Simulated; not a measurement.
# CH4AlNO: a spread of methods and bases

How do the results and run time of CH4AlNO respond when the settings are drawn wide?

Method: the settings change from run to run; program: unnamed code, Gaussian basis.

### 1 The geometry

An earlier PBE0-D4 in a triple-zeta def2 set relaxation fixed the geometry.

SMILES `N[C](=O)[AlH2]`, 8 atoms, charge 0, spin multiplicity 1.

Atoms are counted from 1 here; the program's logs count them from 0.

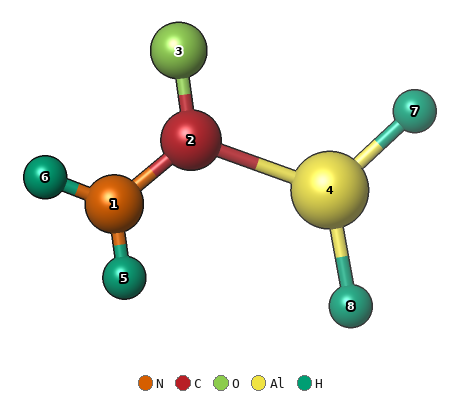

The structure; nitrogen orange, carbon red, oxygen green, aluminium yellow, hydrogen teal; atoms are numbered from 1 in the order of the file.

Coordinates:

```
atom    x (Å)    y (Å)    z (Å)
  N1   0.4850   0.7836   1.1203
  C2  -0.3612   0.5564   0.0823
  O3  -1.2648   1.3334  -0.1881
 Al4  -0.1666  -1.0826  -1.0702
  H5   1.2281   0.1457   1.3413
  H6   0.3685   1.6133   1.6846
  H7  -1.1949  -1.2778  -2.2505
  H8   0.9980  -2.1290  -0.7757
```

### 2 wPBEh/def2-SVPD

Options: the search for lower states set to light.

File in.yaml:

```yaml
crystal:
  periodic: [false, false, false]
  atoms:
    - {symbol: N, position_ang: [0.484960, 0.783575, 1.120309]}
    - {symbol: C, position_ang: [-0.361152, 0.556386, 0.082328]}
    - {symbol: O, position_ang: [-1.264822, 1.333375, -0.188051]}
    - {symbol: Al, position_ang: [-0.166601, -1.082571, -1.070167]}
    - {symbol: H, position_ang: [1.228070, 0.145707, 1.341266]}
    - {symbol: H, position_ang: [0.368534, 1.613262, 1.684629]}
    - {symbol: H, position_ang: [-1.194898, -1.277775, -2.250548]}
    - {symbol: H, position_ang: [0.998010, -2.128960, -0.775667]}
basis:
  gaussian: {orbitals: def2-SVPD}
hamiltonian: {xc: {name: wPBEh}}
scf: {lower_state_search: light}
output: {forces: true}
```

Command:

```sh
$ dft run in.yaml --threads 2 --pin off --events-out ev --progress --plain --max-ram 4352MiB
```

The log of the run, cut to the lines that bear on the results:

```text
Functional definition: wPBEh
  name "wPBEh"
  cite "Heyd, Scuseria & Ernzerhof, J. Chem. Phys. 118, 8207 (2003) doi:10.1063/1.1564060"
  cite "Krukau, Vydrov, Izmaylov & Scuseria, J. Chem. Phys. 125, 224106 (2006) doi:10.1063/1.2404663"
  cite "Heyd & Scuseria, J. Chem. Phys. 120, 7274 (2004) doi:10.1063/1.1668634"
  cite "Ernzerhof & Perdew, J. Chem. Phys. 109, 3313 (1998) doi:10.1063/1.476928"
  cite "Perdew, Burke & Ernzerhof, Phys. Rev. Lett. 77, 3865 (1996) doi:10.1103/PhysRevLett.77.3865"
  parent pbe
[...]
1030 factors; their error is unknown
146 factors; integrals over basis functions are off by at most 8.3e-7 eV
[...]
mean field -11223.07277342 eV, -412.4403171511 hartree, gradient 2.2e-5 eV, S^2 0.000000; 0 other end points of the search recorded, 0 dependent functions left out
[...]
reference -11223.07282564 eV, -412.4403190703 hartree; 19, 19 occupied and 100, 100 virtual orbitals, 1030 factors
Total energy: -11223.07282564 eV, -412.4403190703 hartree
Atom 0 at     0.484960     0.783575     1.120309 Å, force    -0.069003    -0.004035    -0.072646 eV/Å
Atom 1 at    -0.361152     0.556386     0.082328 Å, force     0.106094    -0.115762     0.013179 eV/Å
Atom 2 at    -1.264822     1.333375    -0.188051 Å, force    -0.221520     0.198421    -0.060186 eV/Å
Atom 3 at    -0.166601    -1.082571    -1.070167 Å, force     0.016101    -0.082471    -0.053015 eV/Å
Atom 4 at     1.228070     0.145707     1.341266 Å, force     0.167740    -0.115274     0.073784 eV/Å
Atom 5 at     0.368534     1.613262     1.684629 Å, force     0.001699     0.142584     0.118587 eV/Å
Atom 6 at    -1.194898    -1.277775    -2.250548 Å, force    -0.023531    -0.005238    -0.027201 eV/Å
Atom 7 at     0.998010    -2.128960    -0.775667 Å, force     0.022421    -0.018225     0.007498 eV/Å
Dipole moment:     0.577632    -0.286738     0.344909 e Å
```

Wall time 2.5 s (2 threads of AMD EPYC 7B13, shared host).

Largest force 0.303 eV/Å, dipole 3.51 D.

### 3 r2SCAN0/6-31G*

This run has charge +1, multiplicity 2, finite nuclei, D4 dispersion.

in.yaml, as its differences from that of step 2:

```diff
@@ -12,5 +12,6 @@
 basis:
-  gaussian: {orbitals: def2-SVPD}
-hamiltonian: {xc: {name: wPBEh}}
-scf: {lower_state_search: light}
+  gaussian: {orbitals: "6-31G*", nuclear_model: gaussian}
+total_charge: 1
+magnetization: {spin_polarized: true, initial_magnetization: 1}
+hamiltonian: {xc: {name: r2SCAN0}, dispersion: d4}
 output: {forces: true}
```

Launched as before.

The log of the run, cut to the lines that bear on the results:

```text
Functional definition: r2SCAN0
  name "r2SCAN0"
  cite "Bursch, Neugebauer, Ehlert & Grimme, J. Chem. Phys. 156, 134105 (2022) doi:10.1063/5.0086040"
  cite "Furness, Kaplan, Ning, Perdew & Sun, J. Phys. Chem. Lett. 11, 8208 (2020) doi:10.1021/acs.jpclett.0c02405"
  cite "Furness, Kaplan, Ning, Perdew & Sun, J. Phys. Chem. Lett. 11, 9248 (2020) doi:10.1021/acs.jpclett.0c03077"
  parent r2scan
[...]
701 factors; integrals over basis functions are off by at most 6.6e-4 eV
[...]
mean field -11222.29897400 eV, -412.4118805470 hartree, gradient 1.6e-5 eV, S^2 0.760656; 2 other end points of the search recorded, 0 dependent functions left out
[...]
reference -11222.29898481 eV, -412.4118809442 hartree; 19, 18 occupied and 53, 54 virtual orbitals, 701 factors
Total energy: -11222.32931417 eV, -412.4129955277 hartree
Atom 0 at     0.484960     0.783575     1.120309 Å, force    -1.387346    -0.531090    -1.833177 eV/Å
Atom 1 at    -0.361152     0.556386     0.082328 Å, force     1.659285     1.780176     3.128282 eV/Å
Atom 2 at    -1.264822     1.333375    -0.188051 Å, force    -0.283835    -0.288478    -0.520555 eV/Å
Atom 3 at    -0.166601    -1.082571    -1.070167 Å, force    -0.179884    -1.827227    -1.683679 eV/Å
Atom 4 at     1.228070     0.145707     1.341266 Å, force     0.162230    -0.157522     0.033920 eV/Å
Atom 5 at     0.368534     1.613262     1.684629 Å, force     0.032537     0.099357     0.115310 eV/Å
Atom 6 at    -1.194898    -1.277775    -2.250548 Å, force     0.020429     0.356909     0.314571 eV/Å
Atom 7 at     0.998010    -2.128960    -0.775667 Å, force    -0.023414     0.567876     0.445328 eV/Å
Dipole moment:     0.485958    -0.052320     0.444947 e Å
```

It took 4 s on 2 threads of AMD EPYC 7B13, shared host.

Largest force 3.963 eV/Å, ⟨S²⟩ 0.761.

### 4 r2SCANh/STO-3G

Set apart from the defaults: charge -1, multiplicity 2, atoms shaken by 0.15 Å, a grid of angular degree 47, the search for lower states set to light.

File in.yaml:

```yaml
crystal:
  periodic: [false, false, false]
  atoms:
    - {symbol: N, position_ang: [0.429660, 1.082682, 1.078152]}
    - {symbol: C, position_ang: [-0.466578, 0.518189, 0.035113]}
    - {symbol: O, position_ang: [-1.126154, 1.399678, -0.258558]}
    - {symbol: Al, position_ang: [-0.159775, -0.835173, -1.095698]}
    - {symbol: H, position_ang: [1.125392, -0.046195, 1.351533]}
    - {symbol: H, position_ang: [0.251475, 1.418501, 1.627029]}
    - {symbol: H, position_ang: [-1.353098, -1.103643, -2.207294]}
    - {symbol: H, position_ang: [0.984719, -1.952924, -0.642376]}
basis:
  gaussian: {orbitals: STO-3G, final_grid: {core_spheres: 20, valence_spheres: 16, degree: 47}}
total_charge: -1
magnetization: {spin_polarized: true, initial_magnetization: 1}
hamiltonian: {xc: {name: r2SCANh}}
scf: {lower_state_search: light}
```

Launched as before.

The log of the run, cut to the lines that bear on the results:

```text
Functional definition: r2SCANh
  name "r2SCANh"
  cite "Bursch, Neugebauer, Ehlert & Grimme, J. Chem. Phys. 156, 134105 (2022) doi:10.1063/5.0086040"
  cite "Furness, Kaplan, Ning, Perdew & Sun, J. Phys. Chem. Lett. 11, 8208 (2020) doi:10.1021/acs.jpclett.0c02405"
  cite "Furness, Kaplan, Ning, Perdew & Sun, J. Phys. Chem. Lett. 11, 9248 (2020) doi:10.1021/acs.jpclett.0c03077"
  parent r2scan
[...]
365 factors; integrals over basis functions are off by at most 3.4e-5 eV
[...]
mean field -11074.95546148 eV, -406.9971063351 hartree, gradient 6.0e-5 eV, S^2 0.756249; 0 other end points of the search recorded, 0 dependent functions left out
reference -11074.95546708 eV, -406.9971065408 hartree; 20, 19 occupied and 8, 9 virtual orbitals, 365 factors
Total energy: -11074.95546708 eV, -406.9971065408 hartree
```

Wall time 1.8 s (2 threads of AMD EPYC 7B13, shared host).

⟨S²⟩ 0.756.

### 5 PBE-QIDH/STO-3G

This run has atoms shaken by 0.08 Å.

File in.yaml:

```yaml
crystal:
  periodic: [false, false, false]
  atoms:
    - {symbol: N, position_ang: [0.568409, 0.844253, 0.998132]}
    - {symbol: C, position_ang: [-0.514508, 0.573316, 0.083861]}
    - {symbol: O, position_ang: [-1.264815, 1.341042, -0.098715]}
    - {symbol: Al, position_ang: [-0.098595, -1.153894, -1.161528]}
    - {symbol: H, position_ang: [1.084265, 0.414485, 1.300519]}
    - {symbol: H, position_ang: [0.371420, 1.659225, 1.737147]}
    - {symbol: H, position_ang: [-1.133313, -1.288734, -2.100266]}
    - {symbol: H, position_ang: [1.210001, -2.156623, -0.764019]}
basis:
  gaussian: {orbitals: STO-3G}
hamiltonian: {xc: {name: PBE-QIDH}}
output: {forces: true}
```

The command is unchanged.

The log of the run, cut to the lines that bear on the results:

```text
Functional definition: PBE-QIDH
  name "PBE-QIDH"
  cite "Brémond, Sancho-García, Pérez-Jiménez & Adamo, J. Chem. Phys. 141, 031101 (2014) doi:10.1063/1.4890314"
  cite "Perdew, Burke & Ernzerhof, Phys. Rev. Lett. 77, 3865 (1996) doi:10.1103/PhysRevLett.77.3865"
[...]
359 factors; integrals over basis functions are off by at most 3.3e-5 eV
[...]
mean field -11070.80977131 eV, -406.8447550314 hartree, gradient 3.6e-6 eV, S^2 0.000000; 0 other end points of the search recorded, 0 dependent functions left out
8 core orbitals not correlated: weight in the atoms' cores, before any rotation towards them, 0.999 or more for the frozen orbitals, at most 0.000 for the correlated occupied ones
reference -11070.80977738 eV, -406.8447552544 hartree; 11, 11 occupied and 9, 9 virtual orbitals, 359 factors
second order -5.56911058 eV of doubles, -0.00000000 eV of singles
[...]
Total energy: -11072.66614758 eV, -406.9129756007 hartree
Atom 0 at     0.568409     0.844253     0.998132 Å, force   -28.039819    27.516881   -11.805956 eV/Å
Atom 1 at    -0.514508     0.573316     0.083861 Å, force    16.974750   -18.060844     0.974951 eV/Å
Atom 2 at    -1.264815     1.341042    -0.098715 Å, force   -16.367202    15.698236    -3.513634 eV/Å
Atom 3 at    -0.098595    -1.153894    -1.161528 Å, force     3.253428     0.695666     4.726556 eV/Å
Atom 4 at     1.084265     0.414485     1.300519 Å, force    27.832680   -24.764036    15.506985 eV/Å
Atom 5 at     0.371420     1.659225     1.737147 Å, force     0.502476    -2.447303    -2.849915 eV/Å
Atom 6 at    -1.133313    -1.288734    -2.100266 Å, force    -1.430102    -0.662089    -1.956741 eV/Å
Atom 7 at     1.210001    -2.156623    -0.764019 Å, force    -2.726213     2.023489    -1.082246 eV/Å
Dipole moment:     0.233019    -0.401324    -0.015049 e Å
```

Wall time 1.2 s (2 threads of AMD EPYC 7B13, shared host).

Largest force 41.022 eV/Å, dipole 2.23 D.

### 6 wB97M-V/aug-pcseg-2

File in.yaml:

```yaml
crystal:
  periodic: [false, false, false]
  atoms:
    - {symbol: N, position_ang: [0.484960, 0.783575, 1.120309]}
    - {symbol: C, position_ang: [-0.361152, 0.556386, 0.082328]}
    - {symbol: O, position_ang: [-1.264822, 1.333375, -0.188051]}
    - {symbol: Al, position_ang: [-0.166601, -1.082571, -1.070167]}
    - {symbol: H, position_ang: [1.228070, 0.145707, 1.341266]}
    - {symbol: H, position_ang: [0.368534, 1.613262, 1.684629]}
    - {symbol: H, position_ang: [-1.194898, -1.277775, -2.250548]}
    - {symbol: H, position_ang: [0.998010, -2.128960, -0.775667]}
basis:
  gaussian: {orbitals: aug-pcseg-2}
hamiltonian: {xc: {name: wB97M-V}}
```

The command is unchanged.

The log of the run, cut to the lines that bear on the results:

```text
Functional definition: wB97M-V
  name "wB97M-V"
  cite "Mardirossian & Head-Gordon, J. Chem. Phys. 144, 214110 (2016) doi:10.1063/1.4952647"
  cite "Becke, J. Chem. Phys. 107, 8554 (1997) doi:10.1063/1.475007"
  cite "Vydrov & Van Voorhis, J. Chem. Phys. 133, 244103 (2010) doi:10.1063/1.3521275"
  # Of w^i u^j: cxij and so on, Table III.
[...]
  gx(w, u) = 1 - cx + cx01*u + cx10*w
  gss(w, u) = css00 + css04*u^4 + css10*w + css20*w^2 + css43*w^4*u^3
  gos(w, u) = cos00 + cos10*w + (cos20 + cos21*u)*w^2 + (cos60 + cos61*u)*w^6
[...]
      + integral(e_c_pw_mod_opposite_spin*gos(b97_w_opposite, b97_u_opposite)) + vv10(b, c)
1144 factors; their error is unknown
527 factors; integrals over basis functions are off by at most 2.5e-5 eV
[...]
mean field -11235.67559425 eV, -412.9034622741 hartree, gradient 8.8e-5 eV, S^2 0.000000; 0 other end points of the search recorded, 0 dependent functions left out
reference -11235.67567566 eV, -412.9034652659 hartree; 19, 19 occupied and 261, 261 virtual orbitals, 1144 factors
Total energy: -11235.67567566 eV, -412.9034652659 hartree
```

Run time: 16 s. Hardware: 2 threads of AMD EPYC 7B13, shared host; peak memory 0.85 GiB.

[end of part 1 of 2]
